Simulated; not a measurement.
# C2H6AlNO: a spread of methods and bases, part 2 of 2

Gaussian basis; the settings change from run to run. Earlier steps stand in the parts before.

## Step 7: BLYP/STO-3G

This run has atoms shaken by 0.08 Å, relativity set to scalar, the search for lower states set to full.

Input file in.yaml:

```yaml
crystal:
  periodic: [false, false, false]
  atoms:
    - {symbol: C, position_ang: [-0.678877, 1.262506, -0.844325]}
    - {symbol: C, position_ang: [0.383469, 0.159229, -0.120371]}
    - {symbol: N, position_ang: [0.329254, -1.208693, -0.072465]}
    - {symbol: Al, position_ang: [0.224786, -1.111821, 1.690908]}
    - {symbol: O, position_ang: [0.428287, 0.516234, 1.355095]}
    - {symbol: H, position_ang: [-0.575639, 0.696856, -1.985297]}
    - {symbol: H, position_ang: [-1.646009, 0.742016, -0.554765]}
    - {symbol: H, position_ang: [-0.395281, 2.249936, -0.840679]}
    - {symbol: H, position_ang: [1.609380, 0.316923, -0.686233]}
    - {symbol: H, position_ang: [-0.070357, -1.702278, -0.975053]}
    - {symbol: H, position_ang: [0.069599, -1.930249, 2.763946]}
basis:
  gaussian: {orbitals: STO-3G}
hamiltonian: {xc: {name: BLYP}, pseudopotentials: {relativity: scalar}}
scf: {lower_state_search: full}
output: {forces: true}
```

On the command line:

```console
dft run in.yaml --threads 4 --pin off --events-out ev --progress --plain --max-ram 10444MiB
```

What it wrote, shortened:

```text
Functional definition: BLYP
  name "BLYP"
  cite "Becke, Phys. Rev. A 38, 3098 (1988) doi:10.1103/PhysRevA.38.3098"
  cite "Lee, Yang & Parr, Phys. Rev. B 37, 785 (1988) doi:10.1103/PhysRevB.37.785"
[...]
471 factors; integrals over basis functions are off by at most 4.9e-5 eV
[...]
mean field -12158.23462526 eV, -446.8068813307 hartree, gradient 1.2e-5 eV, S^2 0.000000; 0 other end points of the search recorded, 0 dependent functions left out
[...]
reference -12158.23488779 eV, -446.8068909786 hartree; 23, 23 occupied and 12, 12 virtual orbitals, 471 factors
Total energy: -12158.23488779 eV, -446.8068909786 hartree
Relativity: scalar
Atom 0 at    -0.678877     1.262506    -0.844325 Å, force    -0.101785   -11.137796    -3.889163 eV/Å
Atom 1 at     0.383469     0.159229    -0.120371 Å, force     5.620637     7.539105    -1.616833 eV/Å
Atom 2 at     0.329254    -1.208693    -0.072465 Å, force    -3.141303    -6.408182    -1.520760 eV/Å
Atom 3 at     0.224786    -1.111821     1.690908 Å, force    -0.118961    -0.096180    -2.469055 eV/Å
Atom 4 at     0.428287     0.516234     1.355095 Å, force     0.549837     2.249640    -0.402208 eV/Å
Atom 5 at    -0.575639     0.696856    -1.985297 Å, force    -0.326102     2.838541     2.802357 eV/Å
Atom 6 at    -1.646009     0.742016    -0.554765 Å, force     0.011442     2.299222     0.311722 eV/Å
Atom 7 at    -0.395281     2.249936    -0.840679 Å, force     0.420025     3.570666     0.420327 eV/Å
Atom 8 at     1.609380     0.316923    -0.686233 Å, force    -3.322853     1.113268     1.503155 eV/Å
Atom 9 at    -0.070357    -1.702278    -0.975053 Å, force     0.760894     0.517483     1.589999 eV/Å
Atom 10 at     0.069599    -1.930249     2.763946 Å, force    -0.351831    -2.485768     3.270459 eV/Å
Dipole moment:    -0.221521    -0.321222     0.103807 e Å
```

Wall time 0.45 s (4 threads of Intel Xeon Platinum 8488C, shared host).

Largest force 11.798 eV/Å, dipole 1.94 D.

## Step 8: B97/cc-pVTZ-DK

Options: density fitting with cc-pVTZ-jkfit, the search for lower states set to off.

Input file in.yaml:

```yaml
crystal:
  periodic: [false, false, false]
  atoms:
    - {symbol: C, position_ang: [-0.579227, 1.023924, -0.864867]}
    - {symbol: C, position_ang: [0.488472, 0.214200, -0.170454]}
    - {symbol: N, position_ang: [0.203813, -1.225999, -0.098797]}
    - {symbol: Al, position_ang: [0.256650, -1.078560, 1.650629]}
    - {symbol: O, position_ang: [0.580444, 0.563980, 1.213170]}
    - {symbol: H, position_ang: [-0.653224, 0.740756, -1.918534]}
    - {symbol: H, position_ang: [-1.545784, 0.851112, -0.385663]}
    - {symbol: H, position_ang: [-0.339880, 2.087901, -0.808161]}
    - {symbol: H, position_ang: [1.465022, 0.403254, -0.641472]}
    - {symbol: H, position_ang: [0.059453, -1.747699, -0.942576]}
    - {symbol: H, position_ang: [0.129658, -1.889869, 2.987226]}
basis:
  gaussian: {orbitals: cc-pVTZ-DK, fitting: {mean_field: cc-pVTZ-jkfit}}
hamiltonian: {xc: {name: B97}}
scf: {lower_state_search: off}
output: {forces: true}
```

The command is unchanged.

What it wrote, shortened:

```text
Functional definition: B97
  name "B97"
  cite "Becke, J. Chem. Phys. 107, 8554 (1997) doi:10.1063/1.475007"
[...]
      + integral(e_c_pw_opposite_spin*poly(b97_u_opposite, cos0, cos1, cos2))
[...]
617 factors; integrals over basis functions are off by at most 7.3e-1 eV
[...]
mean field -12321.37910909 eV, -452.8023305284 hartree, gradient 2.3e-6 eV, S^2 0.000000; 0 other end points of the search recorded, 0 dependent functions left out
[...]
reference -12321.37913939 eV, -452.8023316419 hartree; 23, 23 occupied and 215, 215 virtual orbitals, 617 factors
Total energy: -12321.37913939 eV, -452.8023316419 hartree
Relativity: scalar
Atom 0 at    -0.579227     1.023924    -0.864867 Å, force    -0.203159     0.174596    -0.149374 eV/Å
Atom 1 at     0.488472     0.214200    -0.170454 Å, force     0.248788     0.079099    -0.168668 eV/Å
Atom 2 at     0.203813    -1.225999    -0.098797 Å, force    -0.047484    -0.315971    -0.203440 eV/Å
Atom 3 at     0.256650    -1.078560     1.650629 Å, force    -0.059628    -0.364055     0.435221 eV/Å
Atom 4 at     0.580444     0.563980     1.213170 Å, force     0.106212     0.430948     0.213265 eV/Å
Atom 5 at    -0.653224     0.740756    -1.918534 Å, force    -0.013254     0.004981    -0.034571 eV/Å
Atom 6 at    -1.545784     0.851112    -0.385663 Å, force    -0.030433     0.010623    -0.004957 eV/Å
Atom 7 at    -0.339880     2.087901    -0.808161 Å, force    -0.006818     0.033810    -0.009259 eV/Å
Atom 8 at     1.465022     0.403254    -0.641472 Å, force     0.018326     0.008860    -0.015065 eV/Å
Atom 9 at     0.059453    -1.747699    -0.942576 Å, force    -0.011343    -0.053648    -0.073158 eV/Å
Atom 10 at     0.129658    -1.889869     2.987226 Å, force    -0.001207    -0.009244     0.010007 eV/Å
Dipole moment:    -0.078692    -0.330246    -0.143472 e Å
Checks for a lower state left out: stability, starts, cluster_reference, orbital_swaps, neighbouring_geometries, increment
```

It took 2.3 s on 4 threads of Intel Xeon Platinum 8488C, shared host.

Largest force 0.571 eV/Å, dipole 1.77 D.

## Step 9: wB97X-V/6-31G*

Set apart from the defaults: atoms shaken by 0.03 Å, high accuracy.

Input file in.yaml:

```yaml
crystal:
  periodic: [false, false, false]
  atoms:
    - {symbol: C, position_ang: [-0.616072, 1.056108, -0.908539]}
    - {symbol: C, position_ang: [0.494381, 0.197600, -0.212887]}
    - {symbol: N, position_ang: [0.180220, -1.315169, -0.111050]}
    - {symbol: Al, position_ang: [0.289386, -1.095321, 1.646542]}
    - {symbol: O, position_ang: [0.562318, 0.605472, 1.185977]}
    - {symbol: H, position_ang: [-0.630547, 0.820059, -1.917247]}
    - {symbol: H, position_ang: [-1.574919, 0.885809, -0.370459]}
    - {symbol: H, position_ang: [-0.298197, 2.117129, -0.800906]}
    - {symbol: H, position_ang: [1.508584, 0.396711, -0.657667]}
    - {symbol: H, position_ang: [0.050202, -1.719090, -0.893804]}
    - {symbol: H, position_ang: [0.166837, -1.881340, 3.006458]}
basis:
  gaussian: {orbitals: "6-31G*"}
hamiltonian: {xc: {name: wB97X-V}}
accuracy: high
```

Launched as before.

What it wrote, shortened:

```text
Functional definition: wB97X-V
  name "wB97X-V"
  cite "Mardirossian & Head-Gordon, Phys. Chem. Chem. Phys. 16, 9904 (2014) doi:10.1039/C3CP54374A"
  cite "Becke, J. Chem. Phys. 107, 8554 (1997) doi:10.1063/1.475007"
  cite "Vydrov & Van Voorhis, J. Chem. Phys. 133, 244103 (2010) doi:10.1063/1.3521275"
[...]
      + integral(e_c_pw_opposite_spin*poly(b97_u_opposite, cos0, cos1)) + vv10(b, c)
2150 factors; integrals over basis functions are off by at most 3.9e-9 eV
388 factors; integrals over basis functions are off by at most 2.6e-9 eV
[...]
mean field -12302.78849752 eV, -452.1191381542 hartree, gradient 8.7e-8 eV, S^2 0.000000; 0 other end points of the search recorded, 0 dependent functions left out
reference -12302.78849732 eV, -452.1191381469 hartree; 23, 23 occupied and 68, 68 virtual orbitals, 2150 factors
Total energy: -12302.78849732 eV, -452.1191381469 hartree
```

Run time: 12 s. Hardware: 4 threads of Intel Xeon Platinum 8488C, shared host; peak memory 0.57 GiB.

## Step 10: SVWN5/6-31G

This run has unrestricted orbitals, a point charge of 2.00 e beside it.

Input file in.yaml:

```yaml
crystal:
  periodic: [false, false, false]
  atoms:
    - {symbol: C, position_ang: [-0.579227, 1.023924, -0.864867]}
    - {symbol: C, position_ang: [0.488472, 0.214200, -0.170454]}
    - {symbol: N, position_ang: [0.203813, -1.225999, -0.098797]}
    - {symbol: Al, position_ang: [0.256650, -1.078560, 1.650629]}
    - {symbol: O, position_ang: [0.580444, 0.563980, 1.213170]}
    - {symbol: H, position_ang: [-0.653224, 0.740756, -1.918534]}
    - {symbol: H, position_ang: [-1.545784, 0.851112, -0.385663]}
    - {symbol: H, position_ang: [-0.339880, 2.087901, -0.808161]}
    - {symbol: H, position_ang: [1.465022, 0.403254, -0.641472]}
    - {symbol: H, position_ang: [0.059453, -1.747699, -0.942576]}
    - {symbol: H, position_ang: [0.129658, -1.889869, 2.987226]}
basis:
  gaussian: {orbitals: 6-31G, point_charges: [{charge: 2.00, position_ang: [4.872, 0.449, -0.785]}]}
magnetization: {spin_polarized: true, initial_magnetization: 0}
hamiltonian: {xc: {name: SVWN5}}
output: {forces: true}
```

The command is unchanged.

What it wrote, shortened:

```text
Functional definition: SVWN5
  name "SVWN5"
  cite "Dirac, Proc. Camb. Phil. Soc. 26, 376 (1930) doi:10.1017/S0305004100016108"
  cite "Slater, Phys. Rev. 81, 385 (1951) doi:10.1103/PhysRev.81.385"
  cite "Vosko, Wilk & Nusair, Can. J. Phys. 58, 1200 (1980) doi:10.1139/p80-159"
[...]
791 factors; integrals over basis functions are off by at most 1.8e-4 eV
[...]
mean field -12228.89578893 eV, -449.4036311998 hartree, gradient 3.1e-5 eV, S^2 0.000000; 0 other end points of the search recorded, 0 dependent functions left out
[...]
reference -12228.89582814 eV, -449.4036326409 hartree; 23, 23 occupied and 38, 38 virtual orbitals, 791 factors
Total energy: -12228.89582814 eV, -449.4036326409 hartree
Atom 0 at    -0.579227     1.023924    -0.864867 Å, force     0.727572    -0.285221     0.100061 eV/Å
Atom 1 at     0.488472     0.214200    -0.170454 Å, force    -1.538980     0.205998    -0.799299 eV/Å
Atom 2 at     0.203813    -1.225999    -0.098797 Å, force     0.876582     0.581156    -0.710494 eV/Å
Atom 3 at     0.256650    -1.078560     1.650629 Å, force    -1.013212    -2.249654     2.149167 eV/Å
Atom 4 at     0.580444     0.563980     1.213170 Å, force     1.012406     1.870445     0.027206 eV/Å
Atom 5 at    -0.653224     0.740756    -1.918534 Å, force    -0.097623    -0.117922    -0.401969 eV/Å
Atom 6 at    -1.545784     0.851112    -0.385663 Å, force    -0.286177    -0.107037     0.220465 eV/Å
Atom 7 at    -0.339880     2.087901    -0.808161 Å, force     0.020007     0.423904     0.066183 eV/Å
Atom 8 at     1.465022     0.403254    -0.641472 Å, force     1.042406     0.261461    -0.577468 eV/Å
Atom 9 at     0.059453    -1.747699    -0.942576 Å, force    -0.426131    -0.544557    -0.406465 eV/Å
Atom 10 at     0.129658    -1.889869     2.987226 Å, force     0.049856    -0.101807     0.225685 eV/Å
Dipole moment:    -0.596714    -0.489014    -0.071161 e Å
```

It took 0.65 s on 4 threads of Intel Xeon Platinum 8488C, shared host.

Largest force 3.272 eV/Å, dipole 3.72 D, ⟨S²⟩ 0.000.

## Step 11: All runs side by side

```
             level  charge  multiplicity               geometry  functions  energy (eV)    time
     BHLYP/pcseg-2       0             1                relaxed        238   -12306.597   2.7 s
   r2SCAN0/cc-pVTZ       0             1                 scaled        238   -12302.364    17 s
 B3LYP/aug-cc-pVDZ       0             1                relaxed        173   -12308.449   2.9 s
    B97/cc-pVTZ-DK       0             1  relaxed, point charge        238   -12321.418   7.5 s
r2SCAN50/6-31++G**       0             1                relaxed        135   -12301.531   1.9 s
       BLYP/STO-3G       0             1                 shaken         35   -12158.235  0.45 s
    B97/cc-pVTZ-DK       0             1                relaxed        238   -12321.379   2.3 s
    wB97X-V/6-31G*       0             1                 shaken         91   -12302.788    12 s
       SVWN5/6-31G       0             1  relaxed, point charge         61   -12228.896  0.65 s
```

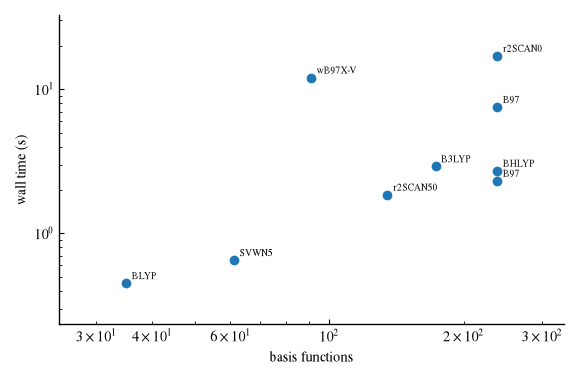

Wall time against the number of basis functions (shared host).

## Step 12: What came out

What follows sums up all 2 parts.

| quantity | value |
| --- | --- |
| runs | 9 |
| quickest | BLYP/STO-3G, 0.45 s |
| slowest | r2SCAN0/cc-pVTZ, 17 s |
| spread of total energies, same state and geometry | 19.8 eV |
| dipole, same state and geometry | 1.77 to 1.94 D |

In words: Run time spans a factor of 38, from BLYP/STO-3G to r2SCAN0/cc-pVTZ. The jobs differ in tasks and options as well as level. Total energies at one charge and spin differ by 20 eV between levels, so only differences within one level mean anything. Some of these runs are scalar-relativistic and others not, which shifts the totals of all-electron atoms past neon by several eV an atom and more; core potentials, where a basis has them, take the core out of the total altogether. At the PBE0-D4/def2-TZVP geometry and in the same state, the sound runs without point charges leave forces up to 1.38 eV/Å (B3LYP/aug-cc-pVDZ), against 11.8 eV/Å where the atoms were moved. At that geometry and state the dipole changes by 10 % between the lowest and highest value.
